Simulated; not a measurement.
# Collinear magnetic orders of GdB6, part 2 of 2

A self-consistent run ends on one state, which hangs on the start. Several orders of GdB6 are therefore started and their energies compared.

Plane-wave spin-polarised DFT; first run at PBEsol with U = 6 eV on Gd f; each input names its own settings.

So far, largest site moment (μB): step 2 (start 1: ferro +) 7.04; step 3 (order 2, typed as antiferro q=(0,1/2,1/2) +−) 7.06.

### 4. Order 3, typed as antiferro q=(1/2,1/2,1/2) +−

Level of this step: PBEsol with U = 6 eV on Gd f; plane-wave spin-polarised DFT, collinear, default PAW files, self-consistent single point.

A self-consistent run from these starting moments shows which magnetic state they lead to.

This order needs a doubled cell of 14 atoms.

This run holds the same structure in another cell (a 4.112 → 8.224 Å, b 8.224 → 5.815 Å, α 45.0 → 60.0°, β 90.0 → 45.0°, γ 90.0 → 45.0°).

input.yaml

```yaml
crystal:
  lattice:
    - [8.224, 0.0, 0.0]
    - [4.112, 4.112, 0.0]
    - [4.112, 0.0, 4.112]
  atoms:
    - { symbol: Gd, position: [0.0, 0.0, 0.0], spin: 7.0 }
    - { symbol: Gd, position: [0.5, 0.0, 0.0], spin: -7.0 }
    - { symbol: B, position: [0.6035, 0.5, 0.5] }
    - { symbol: B, position: [0.1035, 0.5, 0.5] }
    - { symbol: B, position: [0.8965, 0.207, 0.5] }
    - { symbol: B, position: [0.3965, 0.207, 0.5] }
    - { symbol: B, position: [0.8965, 0.5, 0.5] }
    - { symbol: B, position: [0.3965, 0.5, 0.5] }
    - { symbol: B, position: [0.6035, 0.793, 0.5] }
    - { symbol: B, position: [0.1035, 0.793, 0.5] }
    - { symbol: B, position: [0.8965, 0.5, 0.207] }
    - { symbol: B, position: [0.3965, 0.5, 0.207] }
    - { symbol: B, position: [0.6035, 0.5, 0.793] }
    - { symbol: B, position: [0.1035, 0.5, 0.793] }
magnetization:
  spin_polarized: true
kpoints:
  mp_grid: { grid: [5, 10, 10] }
hamiltonian:
  xc: pbesol
  hubbard: { sites: [{ species: Gd, l: f, u_eff: 6.0 }] }
scf:
  occupations: { method: fermi_dirac, width: 0.05 }
  lower_state_search: "off"
checkpoint:
  write: ground.run
  compress: false
  write_wavefunctions: false
  write_every: 100000
```

Started as:

```console
$ dft run input.yaml --threads 8 --pin off --max-ram 15360MiB --backend cpu --events-out ev --progress --plain --runs-dir out
```

Numbers of over 12 decimals in the logs are rounded to 6 here.

The program printed:

```text
[...]
Crystal: 14 atoms, lattice volume = 139.056 Å³
Basis set: ecut = 420 eV, 2733 PW (Γ)
Bands: 57, of which v1, the nominal top of the filled ones, is band 36 counted from 1 (35 counted from 0)
Symmetry: 48 space group operations
[...]
k-points: 28 of 500
[...]
Starting moments: Σ|m| = 14 μB on 2 of 14 sites
[...]
Free energy (F): -20293.145809 eV
[...]
Internal energy: -20293.131535 eV  (E = F + TS)
E sigma→0 (E₀):  -20293.138672 eV
Entropy (-TS):   -0.014274 eV (-1.020 meV/atom)
Fermi energy:    12.682980 eV
[...]
Occupation matrices written to <dir>
[key lines of the parts left out:]
SCF converged after 12 iterations
Magnetization: 0.0000 μB (36.0000 up, 36.0000 down)
```

It took 4.6 s on 8 threads of Arm Neoverse V1, shared host; peak memory 1 GiB.

Site moment by atom:

```csv
atom,site moment (μB)
Gd1,7.06
Gd2,-7.06
B3,0.00
B4,0.00
B5,0.00
B6,0.00
B7,0.00
B8,0.00
B9,0.00
B10,0.00
B11,0.00
B12,0.00
B13,0.00
B14,0.00
```

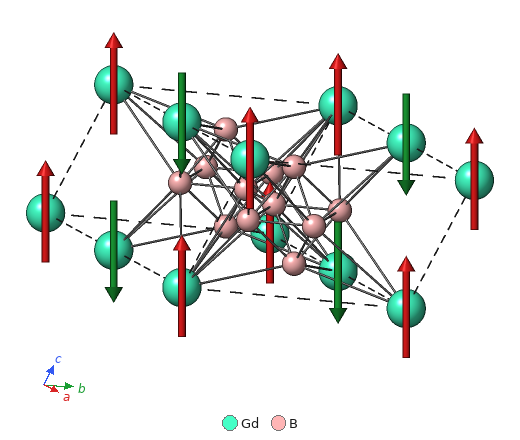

Site moment as arrows, the longest 7.06 μB. Up and down stand for the sign. Arrows give size and sign along the axis of quantisation, drawn up and down the page. The two directions have two colours. Bonds to atoms that aren't drawn are left out. Some periodic images of atoms are drawn too.

The run ends antiferromagnetic, with moments up to 7.06 μB, 0.932 meV an atom below the first run in free energy.

### 5. Start 4: antiferro q=(0,0,1/2) +−

This order needs a doubled cell of 14 atoms.

This run holds the same structure in another cell (a 8.224 → 4.112 Å, b 5.815 → 4.112 Å, c 5.815 → 8.224 Å, α 60.0 → 90.0°, β 45.0 → 90.0°, γ 45.0 → 90.0°).

input.yaml, the sections that differ from step 4:

```yaml
crystal:
  lattice:
    - [4.112, 0.0, 0.0]
    - [0.0, 4.112, 0.0]
    - [0.0, 0.0, 8.224]
  atoms:
    - { symbol: Gd, position: [0.0, 0.0, 0.0], spin: 7.0 }
    - { symbol: Gd, position: [0.0, 0.0, 0.5], spin: -7.0 }
    - { symbol: B, position: [0.207, 0.5, 0.25] }
    - { symbol: B, position: [0.207, 0.5, 0.75] }
    - { symbol: B, position: [0.5, 0.207, 0.25] }
    - { symbol: B, position: [0.5, 0.207, 0.75] }
    - { symbol: B, position: [0.793, 0.5, 0.25] }
    - { symbol: B, position: [0.793, 0.5, 0.75] }
    - { symbol: B, position: [0.5, 0.793, 0.25] }
    - { symbol: B, position: [0.5, 0.793, 0.75] }
    - { symbol: B, position: [0.5, 0.5, 0.1035] }
    - { symbol: B, position: [0.5, 0.5, 0.6035] }
    - { symbol: B, position: [0.5, 0.5, 0.3965] }
    - { symbol: B, position: [0.5, 0.5, 0.8965] }
kpoints:
  mp_grid: { grid: [10, 10, 5] }
# magnetization, hamiltonian, scf, checkpoint: as in step 4
```

The program printed:

```text
[...]
Crystal: 14 atoms, lattice volume = 139.056 Å³
Basis set: ecut = 420 eV, 2699 PW (Γ)
Bands: 57, of which v1, the nominal top of the filled ones, is band 36 counted from 1 (35 counted from 0)
Symmetry: 16 space group operations
[...]
k-points: 63 of 500
[...]
Starting moments: Σ|m| = 14 μB on 2 of 14 sites
[...]
Free energy (F): -20293.147286 eV
[...]
Internal energy: -20293.133743 eV  (E = F + TS)
E sigma→0 (E₀):  -20293.140515 eV
Entropy (-TS):   -0.013544 eV (-0.967 meV/atom)
Fermi energy:    12.695053 eV
[...]
Occupation matrices written to <dir>
[key lines of the parts left out:]
SCF converged after 12 iterations
Magnetization: 0.0000 μB (36.0000 up, 36.0000 down)
```

Run time: 9.8 s. Hardware: 8 threads; peak memory 1.4 GiB; 70 s of CPU time.

The run ends antiferromagnetic, with moments up to 7.06 μB, 1.04 meV an atom below the first run in free energy.

### 6. Ranking

Lowest of the starts tried; no proof of the ground state. Ranking, by row:

```csv
typed order,final state,order kept,energy over the lowest (meV an atom),energy (meV a magnetic atom),largest moment (μB),net moment (μB a cell),atoms
"antiferro q=(0,1/2,1/2) +-",antiferromagnetic,yes,0,0,7.058,0,14
"antiferro q=(0,0,1/2) +-",antiferromagnetic,yes,0.342,2.392,7.062,0,14
"antiferro q=(1/2,1/2,1/2) +-",antiferromagnetic,yes,0.447,3.13,7.058,0,14
ferro +,ferromagnetic,yes,1.379,9.651,7.04,7.095,7
```

### 7. Check by the couplings

Couplings from a run on the lowest state (constrained moments), the nearest shells, then any above a tenth of the largest J:

```csv
pair,distance (Å),mean J (meV),range within the shell (meV)
Gd–Gd,4.11,-0.791,0.034
Gd–Gd,5.82,-0.451,0.014
Gd–Gd,7.12,0.0800,0
Gd–Gd,8.22,0.207,0.029
Gd–Gd,9.19,0.0798,0
```

With E = −Σ J e·e over ordered pairs, summed pair by pair out to 10.07 Å, the orders cost (meV a magnetic atom):

```csv
typed order,self-consistent,from the couplings
"antiferro q=(0,1/2,1/2) +-",0.0,0.0
"antiferro q=(0,0,1/2) +-",2.4,3.3
"antiferro q=(1/2,1/2,1/2) +-",3.1,5.8
ferro +,9.7,10.2
```

### 8. Outcome

| Property | Result |
| --- | --- |
| lowest state found | antiferromagnetic (typed antiferro q=(0,1/2,1/2) +−) |
| largest site moment in that state | 7.06 μB |
| net moment a cell in that state | 0 μB |
| next state | antiferromagnetic, 2.39 meV a magnetic atom higher |

What this shows: Of the runs that finished, the antiferromagnetic state from the start «antiferro q=(0,1/2,1/2) +−» lies lowest, with moments up to 7.06 μB, 2.4 meV a magnetic atom below the next, another antiferromagnetic state. The moments on Gd change by no more than 1 % between the orders, so they keep their size. A coupling run on the lowest state with moments reads a negative rotation (-3.3 meV a cell at q = (0.00, 0.00, 0.10) of its cell, a point of a coarse mesh), so another order, collinear or not, may lie lower; for orders in the ranking the self-consistent energies outweigh this reading. The couplings rank the orders as the self-consistent runs do; the largest miss is 2.65 meV, on an order at 3.13 meV.

To bear in mind: Only free energies at a smearing of 0.05 eV are compared; with states at the Fermi level the differences shift at zero width. Only 4 distinct collinear end states were compared; further patterns, canted and longer-period orders are not in the ranking. The cell is a database entry; whether it is the phase that this substance takes at low temperature was not checked, so the results belong to this structure alone. The program's own search for lower states was off in the run that this rests on. The 4f shell is half filled, so it carries no orbital moment to first order.

[Logs and program files are shortened in this print: banners, set-up blocks, solver, clock and traceback lines can be left out without a mark of their own.]

[Logs are printed without paths, hosts, clocks, repeated set-up lines and the standing remarks that a program may print on its own settings, such as how far it seeks lower states.]

[Hosts, paths, dates, database ids (printed as entryN), source tags and the programs' standing remarks are cut or masked in the printed files.]

[Where a cell is said to come from a database of computed structures, the database is the Materials Project.]
